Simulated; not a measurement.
# Structure of LiZn

LiZn (space group Fd3̄m, No. 227), with a = 5.939 Å. Cell and atoms were relaxed with LDA.

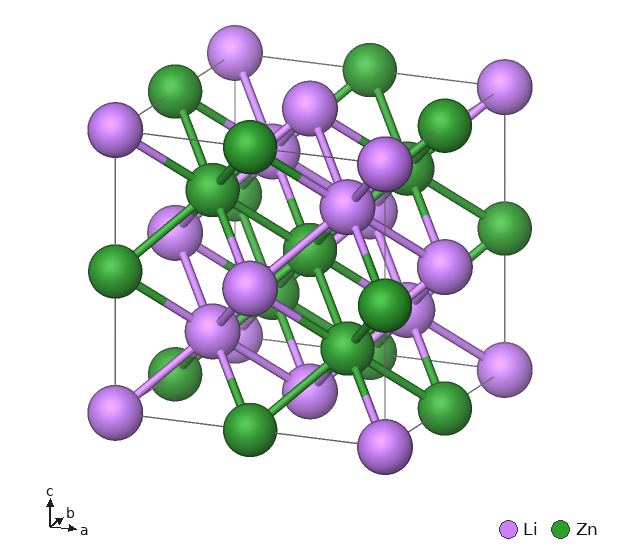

Thin lines mark the conventional cell.

Each Li has four Li and four Zn neighbours, 2.57 Å away, at the corners of a regular cube. Around each Zn lie four Li and four Zn, at the corners of a regular cube, 2.57 Å away.

The conventional cell holds 8 formula units in 209.5 Å³, which makes a density of 4.59 g/cm³. The run says nothing on whether this crystal structure is the stable one.

Run time: 7.7 s on 1 thread of Intel Xeon 6975P-C (Granite Rapids), shared host (cell relaxation, LDA, LiZn, 4 atoms, k-mesh 11×11×11, cutoff 420 eV).
